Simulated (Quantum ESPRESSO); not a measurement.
# Magnetic state of BaMn2As2 from several starts, part 2 of 2

Aim: find out which collinear order of BaMn2As2 costs least.

Quantum ESPRESSO 7.5; PBEsol; plane waves with GBRV 1.5 PBEsol potentials, no spin-orbit coupling.

So far, absolute magnetization (μB): step 2 (run 1 (ferro ++)) 8.22.

## (3) Start 2: antiferro +−

Input file pw.in:

```
&CONTROL
  calculation = 'scf'
  prefix = 'pwscf'
  outdir = './tmp'
  pseudo_dir = './pseudo'
  disk_io = 'nowf'
/
&SYSTEM
  ibrav = 0
  celldm(1) = 8
  nat = 5
  ntyp = 4
  ecutwfc = 40
  ecutrho = 280
  nbnd = 34
  occupations = 'smearing'
  smearing = 'fd'
  degauss = 0.00734986
  nspin = 2
  starting_magnetization(1) = 0
  starting_magnetization(2) = 0.2333
  starting_magnetization(3) = -0.2333
  starting_magnetization(4) = 0
/
&ELECTRONS
  conv_thr = 1d-08
  electron_maxstep = 150
  mixing_beta = 0.3
/
ATOMIC_SPECIES
Ba    137.3270 ba_pbesol_v1.uspp.F.UPF
Mn1    54.9380 mn_pbesol_v1.5.uspp.F.UPF
Mn2    54.9380 mn_pbesol_v1.5.uspp.F.UPF
As     74.9216 as_pbesol_v1.uspp.F.UPF
CELL_PARAMETERS alat
  -0.5035741596993    0.5035741596993    1.5803981602362
   0.5035741596993   -0.5035741596993    1.5803981602362
   0.5035741596993    0.5035741596993   -1.5803981602362
ATOMIC_POSITIONS crystal
Ba      0.0000000000    0.0000000000    0.0000000000
Mn1     0.7500000000    0.2500000000    0.5000000000
Mn2     0.2500000000    0.7500000000    0.5000000000
As      0.6380767200    0.6380767200    0.0000000000
As      0.3619232800    0.3619232800    0.0000000000
K_POINTS automatic
8 8 8 0 0 0
```

On the command line:

```sh
$ OMP_NUM_THREADS=1 mpirun -n 4 pw.x -nk 4 -in pw.in > pw.out
```

Log:

```text
[banner, memory and clock lines left out]
Program PWSCF v.7.5 starts

     Message from routine setup:
     using ibrav=0 with symmetry is DISCOURAGED, use correct ibrav instead

     bravais-lattice index     =            0
     lattice parameter (alat)  =       8.0000  a.u.
     unit-cell volume          =     820.7735 (a.u.)^3
     number of atoms/cell      =            5
     number of atomic types    =            4
     number of electrons       =        50.00
     number of Kohn-Sham states=           34
     kinetic-energy cutoff     =      40.0000  Ry
     charge density cutoff     =     280.0000  Ry
     scf convergence threshold =      1.0E-08
     mixing beta               =       0.3000
     number of iterations used =            8  plain     mixing
     Exchange-correlation= SLA  PW   PSX  PSC
                           (   1   4  10   8   0   0   0)

     celldm(1)=   8.000000  celldm(2)=   0.000000  celldm(3)=   0.000000
     celldm(4)=   0.000000  celldm(5)=   0.000000  celldm(6)=   0.000000

     crystal axes: (cart. coord. in units of alat)
               a(1) = (  -0.503574   0.503574   1.580398 )
               a(2) = (   0.503574  -0.503574   1.580398 )
               a(3) = (   0.503574   0.503574  -1.580398 )

     reciprocal axes: (cart. coord. in units 2 pi/alat)
               b(1) = ( -0.000000  0.992902  0.316376 )
               b(2) = (  0.992902 -0.000000  0.316376 )
               b(3) = (  0.992902  0.992902  0.000000 )

     PseudoPot. # 1 for Ba read from file:
     ba_pbesol_v1.uspp.F.UPF
     Pseudo is Ultrasoft + core correction, Zval = 10.0

     PseudoPot. # 2 for Mn read from file:
     mn_pbesol_v1.5.uspp.F.UPF
     Pseudo is Ultrasoft + core correction, Zval = 15.0

     PseudoPot. # 3 for Mn read from file:
     mn_pbesol_v1.5.uspp.F.UPF
     Pseudo is Ultrasoft + core correction, Zval = 15.0

     PseudoPot. # 4 for As read from file:
     as_pbesol_v1.uspp.F.UPF
     Pseudo is Ultrasoft + core correction, Zval =  5.0

     atomic species   valence    mass     pseudopotential
     Ba               10.00   137.32700     Ba( 1.00)
     Mn1              15.00    54.93800     Mn( 1.00)
     Mn2              15.00    54.93800     Mn( 1.00)
     As                5.00    74.92160     As( 1.00)

     Starting magnetic structure
     atomic species   magnetization
     Ba              0.000
     Mn1             0.233
     Mn2            -0.233
     As              0.000

      8 Sym. Ops. (no inversion) found

   Cartesian axes

     site n.     atom                  positions (alat units)
         1        Ba     tau(   1) = (   0.0000000   0.0000000   0.0000000  )
         2        Mn1    tau(   2) = (   0.0000000   0.5035742   0.7901991  )
         3        Mn2    tau(   3) = (   0.5035742   0.0000000   0.7901991  )
         4        As     tau(   4) = (  -0.0000000   0.0000000   2.0168305  )
         5        As     tau(   5) = (  -0.0000000  -0.0000000   1.1439658  )

     number of k points=    59  Fermi-Dirac smearing, width (Ry)=  0.0073
                       cart. coord. in units 2pi/alat
        k(    1) = (   0.0000000   0.0000000   0.0000000), wk =   0.0019531
        k(    2) = (   0.1241128   0.1241128   0.0000000), wk =   0.0078125
        k(    3) = (   0.2482256   0.2482256   0.0000000), wk =   0.0078125
        k(    4) = (   0.3723384   0.3723384   0.0000000), wk =   0.0078125
        k(    5) = (  -0.4964512  -0.4964512   0.0000000), wk =   0.0039062
        [... 54 further k-points ...]

     Dense  grid:    64911 G-vectors     FFT dimensions: (  75,  75,  75)

     Smooth grid:    28015 G-vectors     FFT dimensions: (  60,  60,  60)

     Check: negative core charge=   -0.000019
     Generating pointlists ...
     new r_m :   0.3445 (alat units)  2.7563 (a.u.) for type    1
     new r_m :   0.2539 (alat units)  2.0309 (a.u.) for type    2
     new r_m :   0.2539 (alat units)  2.0309 (a.u.) for type    3
     new r_m :   0.2539 (alat units)  2.0309 (a.u.) for type    4

     Initial potential from superposition of free atoms

     starting charge      48.9856, renormalised to      50.0000

     negative rho (up, down):  4.926E-02 4.926E-02
     Starting wfcs are   47 randomized atomic wfcs

     Self-consistent Calculation

     iteration #  1     ecut=    40.00 Ry     beta= 0.30
     Davidson diagonalization with overlap
     ethr =  1.00E-02,  avg # of iterations =  2.0

     negative rho (up, down):  4.754E-02 4.754E-02

     total energy              =    -572.14092020 Ry
     estimated scf accuracy    <       1.34046408 Ry

     total magnetization       =     0.00 Bohr mag/cell
     absolute magnetization    =     7.40 Bohr mag/cell

     iteration #  2     ecut=    40.00 Ry     beta= 0.30
     Davidson diagonalization with overlap
     ethr =  2.68E-03,  avg # of iterations =  2.9

     negative rho (up, down):  4.713E-02 4.713E-02

     total energy              =    -572.22114980 Ry
     estimated scf accuracy    <       1.89009867 Ry

     total magnetization       =    -0.00 Bohr mag/cell
     absolute magnetization    =     6.35 Bohr mag/cell

     [... further iterations left out ...]

     iteration # 15     ecut=    40.00 Ry     beta= 0.30
     Davidson diagonalization with overlap
     ethr =  2.87E-10,  avg # of iterations =  2.1

     negative rho (up, down):  4.446E-02 4.446E-02

     total energy              =    -572.49545480 Ry
     estimated scf accuracy    <       0.00000002 Ry

     total magnetization       =    -0.00 Bohr mag/cell
     absolute magnetization    =     8.25 Bohr mag/cell

     iteration # 16     ecut=    40.00 Ry     beta= 0.30
     Davidson diagonalization with overlap
     ethr =  3.18E-11,  avg # of iterations =  2.5

     negative rho (up, down):  4.446E-02 4.446E-02

     Magnetic moment per site  (integrated on atomic sphere of radius R)
     atom   1 (R=0.345)  charge=  8.0009  magn= -0.0000
     atom   2 (R=0.254)  charge= 13.2953  magn=  3.6929
     atom   3 (R=0.254)  charge= 13.2953  magn= -3.6929
     atom   4 (R=0.254)  charge=  3.0730  magn= -0.0000
     atom   5 (R=0.254)  charge=  3.0730  magn= -0.0000

     End of self-consistent calculation

     Number of k-points >= 100: set verbosity='high' to print the bands.

     the Fermi energy is     9.0973 ev

!    total energy              =    -572.49545480 Ry
     estimated scf accuracy    <          1.1E-09 Ry
     smearing contrib. (-TS)   =      -0.00136979 Ry
     internal energy E=F+TS    =    -572.49408501 Ry

     The total energy is F=E-TS. E is the sum of the following terms:
     one-electron contribution =    -374.15709446 Ry
     hartree contribution      =     203.42160524 Ry
     xc contribution           =    -142.88311157 Ry
     ewald contribution        =    -258.87548423 Ry

     total magnetization       =    -0.00 Bohr mag/cell
     absolute magnetization    =     8.25 Bohr mag/cell

     convergence has been achieved in  16 iterations
```

Run time: 4.2 min. Hardware: 4 MPI ranks of Arm Neoverse V1, shared host; peak memory 1.1 GiB; 17 min of CPU time.

Spin moment in the atom's sphere by atom:

| atom | spin moment in the atom's sphere (μB) |
| --- | --- |
| Ba1 | 0.00 |
| Mn2 | 3.69 |
| Mn3 | -3.69 |
| As4 | 0.00 |
| As5 | 0.00 |

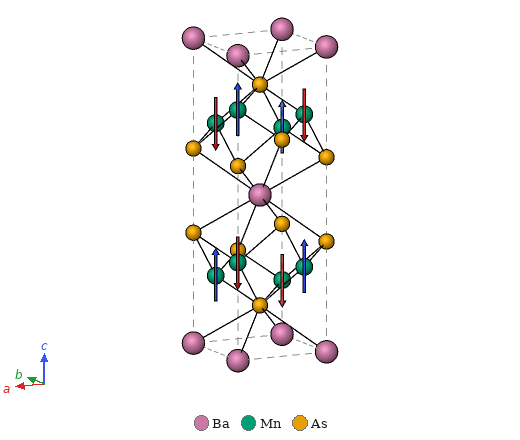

Spin moment in the atom's sphere as arrows, the longest 3.69 μB. Up and down stand for the sign. Arrows give size and sign along the axis of quantisation, drawn up and down the page. The two directions have two colours. Some periodic images of atoms are drawn too.

This step gave:

* smearing term TS: 0.01864 eV
* magnetization: 0 μB
* absolute magnetization: 8.25 μB
* final state: antiferromagnetic

## (4) Run 3, typed as antiferro q=(0,1/2,0) +−+−

The cell is doubled to 10 atoms to hold this order. The wavevector q is in fractions of the reciprocal vectors of the crystal's primitive cell, as the cells of these inputs are built from it; moments change sign between cells as cos(2π q·R).

Input file pw.in:

```
&CONTROL
  calculation = 'scf'
  prefix = 'pwscf'
  outdir = './tmp'
  pseudo_dir = './pseudo'
  disk_io = 'nowf'
/
&SYSTEM
  ibrav = 0
  celldm(1) = 8
  nat = 10
  ntyp = 4
  ecutwfc = 40
  ecutrho = 280
  nbnd = 64
  occupations = 'smearing'
  smearing = 'fd'
  degauss = 0.00734986
  nspin = 2
  starting_magnetization(1) = 0
  starting_magnetization(2) = 0.2333
  starting_magnetization(3) = -0.2333
  starting_magnetization(4) = 0
/
&ELECTRONS
  conv_thr = 2d-08
  electron_maxstep = 150
  mixing_beta = 0.3
/
ATOMIC_SPECIES
Ba    137.3270 ba_pbesol_v1.uspp.F.UPF
Mn1    54.9380 mn_pbesol_v1.5.uspp.F.UPF
Mn2    54.9380 mn_pbesol_v1.5.uspp.F.UPF
As     74.9216 as_pbesol_v1.uspp.F.UPF
CELL_PARAMETERS alat
  -0.5035741596993    0.5035741596993    1.5803981602362
   1.0071483193986   -1.0071483193986    3.1607963204723
   0.5035741596993    0.5035741596993   -1.5803981602362
ATOMIC_POSITIONS crystal
Ba      0.0000000000    0.0000000000    0.0000000000
Ba      0.0000000000    0.5000000000    0.0000000000
Mn1     0.7500000000    0.1250000000    0.5000000000
Mn2     0.7500000000    0.6250000000    0.5000000000
Mn1     0.2500000000    0.3750000000    0.5000000000
Mn2     0.2500000000    0.8750000000    0.5000000000
As      0.6380767200    0.3190383600    0.0000000000
As      0.6380767200    0.8190383600    0.0000000000
As      0.3619232800    0.1809616400    0.0000000000
As      0.3619232800    0.6809616400    0.0000000000
K_POINTS automatic
8 4 8 0 0 0
```

Log:

```text
     [... lines left out ...]
Program PWSCF v.7.5 starts
     [... lines left out ...]
     number of atoms/cell      =           10
     [... lines left out ...]
     number of electrons       =       100.00
     number of Kohn-Sham states=           64
     kinetic-energy cutoff     =      40.0000  Ry
     charge density cutoff     =     280.0000  Ry
     scf convergence threshold =      2.0E-08
     [... lines left out ...]
      4 Sym. Ops., with inversion, found ( 2 have fractional translation)
     [... lines left out ...]
     number of k points=    78  Fermi-Dirac smearing, width (Ry)=  0.0073
     [... lines left out ...]
     iteration # 15     ecut=    40.00 Ry     beta= 0.30
     [... lines left out ...]
     Magnetic moment per site  (integrated on atomic sphere of radius R)
     atom   1 (R=0.345)  charge=  8.0081  magn= -0.0000
     atom   2 (R=0.345)  charge=  8.0081  magn= -0.0000
     atom   3 (R=0.254)  charge= 13.2995  magn=  3.6770
     atom   4 (R=0.254)  charge= 13.2995  magn= -3.6770
     atom   5 (R=0.254)  charge= 13.2995  magn=  3.6770
     atom   6 (R=0.254)  charge= 13.2995  magn= -3.6770
     atom   7 (R=0.254)  charge=  3.0686  magn= -0.0057
     atom   8 (R=0.254)  charge=  3.0686  magn=  0.0057
     atom   9 (R=0.254)  charge=  3.0686  magn= -0.0057
     atom  10 (R=0.254)  charge=  3.0686  magn=  0.0057
     [... lines left out ...]
     the Fermi energy is     9.0782 ev
!    total energy              =   -1144.94323435 Ry
     estimated scf accuracy    <       0.00000001 Ry
     smearing contrib. (-TS)   =      -0.01213765 Ry
     [... lines left out ...]
     total magnetization       =    -0.00 Bohr mag/cell
     absolute magnetization    =    16.45 Bohr mag/cell
     convergence has been achieved in  15 iterations
```

Elapsed: 24 min, on 4 MPI ranks; peak memory 2.6 GiB.

Spin moment in the atom's sphere by atom:

| atom | spin moment in the atom's sphere (μB) |
| --- | --- |
| Ba1 | 0.00 |
| Ba2 | 0.00 |
| Mn3 | 3.68 |
| Mn4 | -3.68 |
| Mn5 | 3.68 |
| Mn6 | -3.68 |
| As7 | -0.01 |
| As8 | 0.01 |
| As9 | -0.01 |
| As10 | 0.01 |

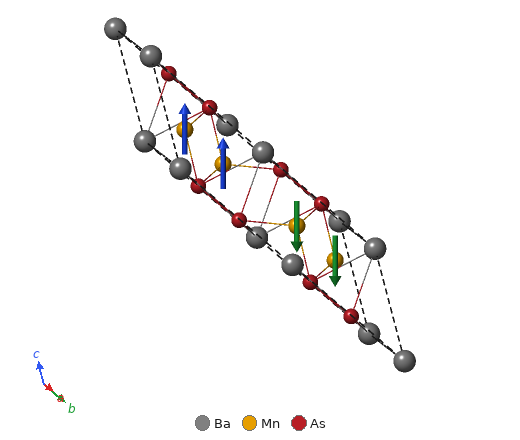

Spin moment in the atom's sphere as arrows, the longest 3.68 μB. Up and down stand for the sign. Arrows give size and sign along the axis of quantisation, drawn up and down the page. The two directions have two colours. Bonds to atoms that aren't drawn are left out. Some periodic images of atoms are drawn too.

Numbers from this step:

```yaml
smearing_term_ts: 0.1651 eV
magnetization: 0 μB
absolute_magnetization: 16.45 μB
final_state: antiferromagnetic
```

## (5) Start 4: no spin polarisation

Input file pw.in:

```
&CONTROL
  calculation = 'scf'
  prefix = 'pwscf'
  outdir = './tmp'
  pseudo_dir = './pseudo'
  disk_io = 'nowf'
/
&SYSTEM
  ibrav = 0
  celldm(1) = 8
  nat = 5
  ntyp = 3
  ecutwfc = 40
  ecutrho = 280
  nbnd = 34
  occupations = 'smearing'
  smearing = 'fd'
  degauss = 0.00734986
/
&ELECTRONS
  conv_thr = 1d-08
  electron_maxstep = 150
  mixing_beta = 0.3
/
ATOMIC_SPECIES
Ba    137.3270 ba_pbesol_v1.uspp.F.UPF
Mn     54.9380 mn_pbesol_v1.5.uspp.F.UPF
As     74.9216 as_pbesol_v1.uspp.F.UPF
CELL_PARAMETERS alat
  -0.5035741596993    0.5035741596993    1.5803981602362
   0.5035741596993   -0.5035741596993    1.5803981602362
   0.5035741596993    0.5035741596993   -1.5803981602362
ATOMIC_POSITIONS crystal
Ba      0.0000000000    0.0000000000    0.0000000000
Mn      0.7500000000    0.2500000000    0.5000000000
Mn      0.2500000000    0.7500000000    0.5000000000
As      0.6380767200    0.6380767200    0.0000000000
As      0.3619232800    0.3619232800    0.0000000000
K_POINTS automatic
8 8 8 0 0 0
```

Log:

```text
     [... lines left out ...]
Program PWSCF v.7.5 starts
     [... lines left out ...]
     number of atoms/cell      =            5
     [... lines left out ...]
     number of electrons       =        50.00
     number of Kohn-Sham states=           34
     kinetic-energy cutoff     =      40.0000  Ry
     charge density cutoff     =     280.0000  Ry
     scf convergence threshold =      1.0E-08
     [... lines left out ...]
     16 Sym. Ops., with inversion, found
     [... lines left out ...]
     number of k points=    59  Fermi-Dirac smearing, width (Ry)=  0.0073
     [... lines left out ...]
     iteration # 13     ecut=    40.00 Ry     beta= 0.30
     [... lines left out ...]
     the Fermi energy is     8.7550 ev
!    total energy              =    -572.32233464 Ry
     estimated scf accuracy    <          8.2E-09 Ry
     smearing contrib. (-TS)   =      -0.02328527 Ry
     [... lines left out ...]
     convergence has been achieved in  13 iterations
```

The job ended after 1.9 min (4 MPI ranks; peak memory 0.86 GiB).

This step gave:

```yaml
smearing_term_ts: 0.3168 eV
final_state: non-magnetic (no spin polarisation)
```

## (6) Energies of the orders

An order is kept where moments of 0.15 μB or more survive with the typed signs; meshes match where a doubled cell samples the same k points as the first cell.

Orders:

| start | final state | typed order kept | energy over the lowest (meV a seeded atom) | largest site moment (μB) | net moment (μB a cell of the first run) | mesh matched | CPU time (s) |
| --- | --- | --- | --- | --- | --- | --- | --- |
| ferro ++ | ferromagnetic | yes | 349.1 | 3.626 | 7.85 | yes | 942.4 |
| antiferro +- | antiferromagnetic | yes | 0 | 3.693 | 0 | yes | 1009 |
| antiferro q=(0,1/2,0) +-+- | antiferromagnetic | yes | 162.2 | 3.677 | 0 | yes | 5646 |
| no spin polarisation | non-magnetic | - | 1178 | 0 | 0 | yes | 451.9 |

## (7) Energy mapping

E = −Σ J e·e over ordered pairs of unit vectors, so each pair counts twice. As many shells are taken as there are differences of energy, so the couplings are solved for and no residual tests the model; further shells are folded in, and shells whose pairs keep their relative signs in all orders cancel and are not probed. Couplings from the energies:

| pair | distance (Å) | neighbours an atom | J (meV) |
| --- | --- | --- | --- |
| Mn-Mn | 3.015 | 4 | -43.64 |
| Mn-Mn | 4.264 | 4 | -3.099 |

## (8) Results

```
lowest state found                                                     : antiferromagnetic (from antiferro +-)
largest site moment                                                    : 3.69 μB
next state with moments                                                : antiferromagnetic, 162 meV a seeded atom higher
state without moments                                                  : 1178 meV a seeded atom higher
J of the weightiest shell (Mn-Mn, 3.02 Å; E = −Σ J e·e, ordered pairs) : -43.6 meV
```

The largest moment changes by 1.8 % between the kept orders, as for well localised moments. Only these 4 starts were compared; other wavevectors, canted and longer-period orders were not. A computed site moment is spin alone and hangs on the region that is counted: the program's spheres do not touch and miss the tail of the moment. Measured moments hold any orbital part as well, and belong to the order of the sample, which need not be the order of this run. Energies are free energies at an electronic temperature of 1160 K, which lowers moments and differences where the moments are itinerant.

Computed beside measured:

| quantity | measured | in the sphere |
| --- | --- | --- |
| moment (Mn) (μB) | 3.88 | 3.69 (-4.8 %) |

Measured values from arxiv:1512.07085 (2015).

How well it matches: The moment is off by -4.8 %. No cell relaxation is part of this session.

[Logs and program files are shortened in this print: banners, set-up blocks, solver, clock and traceback lines can be left out without a mark of their own.]

[Logs are printed without paths, hosts, clocks, repeated set-up lines and the standing remarks that a program may print on its own settings, such as how far it seeks lower states.]

[Hosts, paths, dates, database ids (printed as entryN), source tags and the programs' standing remarks are cut or masked in the printed files.]

[Where a cell is said to come from a database of computed structures, the database is the Materials Project.]
